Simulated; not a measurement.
Run report: RbBr$_{3}$, single-point calculation

The run: single-point calculation of RbBr$_{3}$ (I4/mmm, 4 atoms in the cell). Method and program: DFT PBEsol, scalar-relativistic, plane waves, PAW, no spin polarisation.

The structure derives from a Materials Project entry. Figures and captions count atoms from 1; the log counts them from 0 in places.

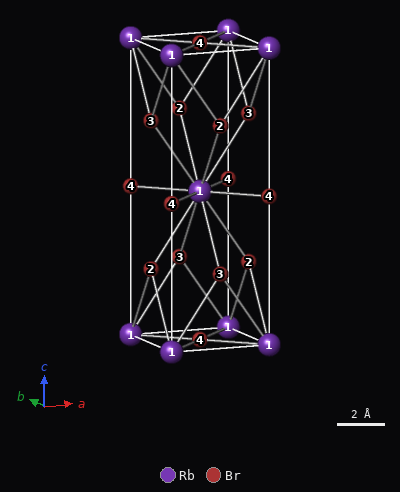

*The structure (ball-and-stick view of the cell 2 times as large as that of the calculation, set on its symmetry axes, seen slightly off an axis; atoms are numbered from 1 in the order of the input).*

**Input file**
```yaml
crystal:
  lattice:
    - [-2.2585671, 2.2585671, 6.43700423]
    - [2.2585671, -2.2585671, 6.43700423]
    - [2.2585671, 2.2585671, -6.43700423]
  atoms:
    - { symbol: Rb, position: [0.0, 0.0, 0.0] }
    - { symbol: Br, position: [0.75, 0.25, 0.5] }
    - { symbol: Br, position: [0.25, 0.75, 0.5] }
    - { symbol: Br, position: [0.5, 0.5, 0.0] }
basis:
  ecutwfc: 420
  fft_grid_basis: typed
kpoints:
  mp_grid: { grid: [10, 10, 10] }
hamiltonian:
  xc: pbesol
scf:
  occupations: { method: gaussian, width: 0.05 }
output:
  forces: true
  stress: true
  eigenvalues: true
  bader: true
  write_density: true
  volumetric_format: npy
```

Hardware: 1 thread of Intel Xeon @ 2.90GHz (Ice Lake), 192 GiB of memory available, shared host.

Command:
```bash
dft run input.yaml --threads 1 --pin off --max-ram 2560MiB --backend cpu --events-out ev --progress --plain --runs-dir out
```

**The program's output**
```
Engine: dft, x86_64-unknown-linux-gnu
Pseudopotentials: kind: paw
Pseudopotential: Rb, paw, valence charge 9, recommended cutoff 420 eV (normal), Rb.paw
Pseudopotential: Br, paw, valence charge 7, recommended cutoff 420 eV (normal), Br.paw
Functional definition: PBEsol
  exchange = pbesol_x
  correlation = pbesol_c
Crystal: 4 atoms, lattice volume = 131.344 Å³
Basis set: ecut = 420 eV, 2549 PW (Γ), exchange–correlation on 100×100×100 points (8 copies of the dense FFT grid, shifted against one another)
Bands: 19, of which v1, the nominal top of the filled ones, is band 15 counted from 1 (14 counted from 0)
Symmetry: 16 space group operations
Space group: I4/mmm (ITA 139), of the structure as read, at distance tolerance 5.1e-5 Å
k-points: 102 of 1000
Non-local potential: Rb, projectors of the file, l = 0: 3, l = 1: 2, l = 2: 2
Non-local potential: Br, projectors of the file, l = 0: 2, l = 1: 2, l = 2: 2
PAW form: soft (Blöchl's): semilocal exchange-correlation on the pseudo side does not see the compensation charge
PAW frozen core: Rb, regenerated for the run's functional, and the local potential with it (the file was generated under x = pbe(κ = 0.804, μ = 0.2195149727645171), c = pbe(β = 0.06672455060314922))
PAW frozen core: Br, regenerated for the run's functional, and the local potential with it (the file was generated under x = pbe(κ = 0.804, μ = 0.2195149727645171), c = pbe(β = 0.06672455060314922))
PAW one-centre angular grid: Rb, 110 points (default); XC on 64 Gauss nodes
PAW one-centre angular grid: Br, 110 points (default); XC on 64 Gauss nodes
Initial density: superposition of atomic densities (neutral atoms: chi_scale 0, normalization atom), corrected by the library's trained network
Initial wavefunctions: pseudopotential atomic-orbital guess
Functional: x = pbesol(κ = 0.804, μ = 0.12345679012345678), c = pbesol(β = 0.046)
SCF iter   1: F=—  HF=-11428.855070 eV  |F-HF|=—  |Δ(HF+E_count)|=         —  Δρ=3.19e-3  dr2=5.06e-2  ethr=1.77e-3  ⟨swp⟩=9.3  Hψ=11540  notcnv=0
preconditioner: auto → Kerker (q_TF=auto, 2.133 Å⁻¹)  [metal: Δε(μ)=0.006 eV  Ē_g=11.011 eV  σ=0.050 eV  W_gap=0.07  n_scr=24 (ndim 8)  ℏωp=17.1 eV  f_vac=0.000  D(μ)=4.77/eV (n_scr^D=32)]
SCF iter   2: F=—  HF=-11428.851425 eV  |F-HF|=—  |Δ(HF+E_count)|=   3.64e-3  Δρ=1.98e-3  dr2=2.12e-2  ethr=1.69e-4  ⟨swp⟩=1.4  Hψ=2899  notcnv=0  defer=1
SCF iter   3: F=—  HF=-11428.848001 eV  |F-HF|=—  |Δ(HF+E_count)|=   3.42e-3  Δρ=5.74e-4  dr2=3.02e-3  ethr=7.05e-5  ⟨swp⟩=2.2  Hψ=2978  notcnv=0  defer=1
SCF iter   4: F=—  HF=-11428.847513 eV  |F-HF|=—  |Δ(HF+E_count)|=   4.88e-4  Δρ=2.79e-4  dr2=3.62e-4  ethr=1.01e-5  ⟨swp⟩=1.3  Hψ=2121  notcnv=0  defer=1
SCF iter   5: F=—  HF=-11428.847426 eV  |F-HF|=—  |Δ(HF+E_count)|=   8.70e-5  Δρ=9.25e-5  dr2=2.72e-5  ethr=1.21e-6  ⟨swp⟩=2.2  Hψ=3144  notcnv=0  defer=1
SCF iter   6: F=—  HF=-11428.847391 eV  |F-HF|=—  |Δ(HF+E_count)|=   3.49e-5  Δρ=2.26e-5  dr2=8.90e-7  ethr=9.07e-8  ⟨swp⟩=2.0  Hψ=3061  notcnv=0  defer=6
SCF iter   7: F=-11428.847392 eV  HF=-11428.847392 eV  |F-HF|=4.59e-8  |Δ(HF+E_count)|=   1.01e-6  Δρ=5.02e-6  dr2=4.79e-8  ethr=3.33e-10  ⟨swp⟩=9.3  Hψ=11190  notcnv=0
SCF 1 converged in 7 iterations: F = -11428.847392 eV  dr2 = 4.79e-8
  greatest PAW one-centre occupation: 0.973 electrons in one spin orbital (limit 2), on the Rb atom at site 0 (counted from 0), in its partial waves of l = 0
SCF converged after 7 iterations
Free energy (F): -11428.847392 eV
Harris-Foulkes:  -11428.847392 eV  (|F-HF|=4.59e-8)
Internal energy: -11428.841144 eV  (E = F + TS)
E sigma→0 (E₀):  -11428.844268 eV
Entropy (-TS):   -0.006248 eV (-1.562 meV/atom)
Fermi energy:    2.307435 eV
--- Per-component energies (eV) ---
  E_band       = -132.745648
  E_kinetic    = 588.340695
  E_local      = -1122.522662  (includes V_loc(G=0)·N_el)
  E_nonlocal   = 385.680611
  E_hartree    = 266.226399
  E_xc         = -909.873115
  E_vxc        = -442.900843  (∫ρ·V_xc dr)
  E_paw        = -9178.402847  (= ΣΔE_a)
  E_vpaw       = -73.795770  (= ΣTr[D̂ρ^β])
  E_aug_tail   = -0.000001  (compensation charges beyond the density's cutoff)
  E_ewald      = -1458.690706
  E_core_change = 0.400482  (= ΣΔE_core)
  E_smearing   = -0.006248  (= −TS)
  E_closure    = -0.000000  (closes the sum)
  Σ components = -11428.847392   (vs F -11428.847392, Δ=0.00e0)
--- Forces (eV/Å), atoms counted from 1 ---
  atom   1  Rb     0.00000000     0.00000000     0.00000000
  atom   2  Br     0.00000000     0.00000000     0.00000000
  atom   3  Br    -0.00000000     0.00000000     0.00000000
  atom   4  Br    -0.00000000    -0.00000000    -0.00000000
  max |Σ_I F_I| component: 6.94e-18 eV/Å
--- Stress (GPa, compression-positive) ---
       -1.583176       0.000000      -0.000000
        0.000000      -1.583176      -0.000000
        0.000000       0.000000      -0.420631
  P = ⅓ Tr σ = -1.1957 GPa (-11.957 kbar)
--- Band table (eV; the first three rows and the last of 102) ---
  k-point 0: bands = ["-22.0236", "-12.1703", "-10.7586", "-10.2197", "-6.2620", "-6.1711", "-6.1711", "-0.5537", "-0.5537", "-0.2548", "1.6189", "2.0749", "2.0749", "2.4065", "2.6781", "2.6781", "7.4522", "8.5609", "9.0240"]
  k-point 1: bands = ["-22.0217", "-12.1099", "-10.8323", "-10.2398", "-6.2550", "-6.1917", "-6.1124", "-0.6718", "-0.2715", "-0.1742", "1.4615", "1.7857", "2.1283", "2.1439", "2.3980", "2.7197", "7.8126", "8.8631", "9.3526"]
  k-point 2: bands = ["-22.0167", "-11.9441", "-11.0150", "-10.2695", "-6.2454", "-6.2377", "-6.0350", "-0.9266", "0.0269", "0.5093", "0.8639", "1.1826", "1.4495", "2.2098", "2.3520", "2.8305", "8.5386", "9.7361", "10.0754"]
  k-point 101: bands = ["-22.0235", "-12.1672", "-10.7590", "-10.2441", "-6.2077", "-6.1732", "-6.1732", "-0.5492", "-0.5492", "0.0054", "1.6713", "1.7039", "2.1558", "2.1558", "2.6337", "2.6337", "8.0480", "8.4251", "9.1222"]
--- Bader charges: 4 sites ---
  site symbol  charge [e]  shift [e]
     0     Rb      0.8127     0.0000
     1     Br     -0.1153     0.0000
     2     Br     -0.1153     0.0000
     3     Br     -0.5821     0.0000
  estimated error of the sums over rays = 1.5e-4 e
```

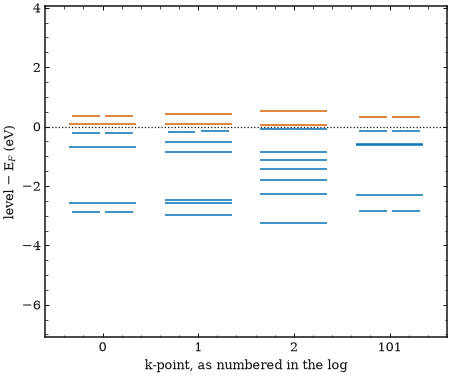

*Kohn–Sham levels near the Fermi level (dotted) at the few k-points that the log prints; levels within 0.02 eV of each other stand side by side.*

The system is metallic on the full mesh.

**Results in brief**

```json
{"quantity": "outcome", "value": "converged"}
{"quantity": "space group (tolerance 0.01 Å)", "value": "I4/mmm (139)"}
{"quantity": "electrons treated", "value": "30"}
{"quantity": "free energy", "value": "−11428.8474 eV"}
{"quantity": "Fermi energy", "value": "2.307 eV"}
{"quantity": "gap on the k-point mesh", "value": "none (metallic)"}
{"quantity": "pressure", "value": "−1.20 GPa"}
{"quantity": "largest force (length of the vector)", "value": "under 0.001 eV/Å"}
{"quantity": "wall time", "value": "32 s"}
{"quantity": "peak memory", "value": "0.6 GiB"}
```
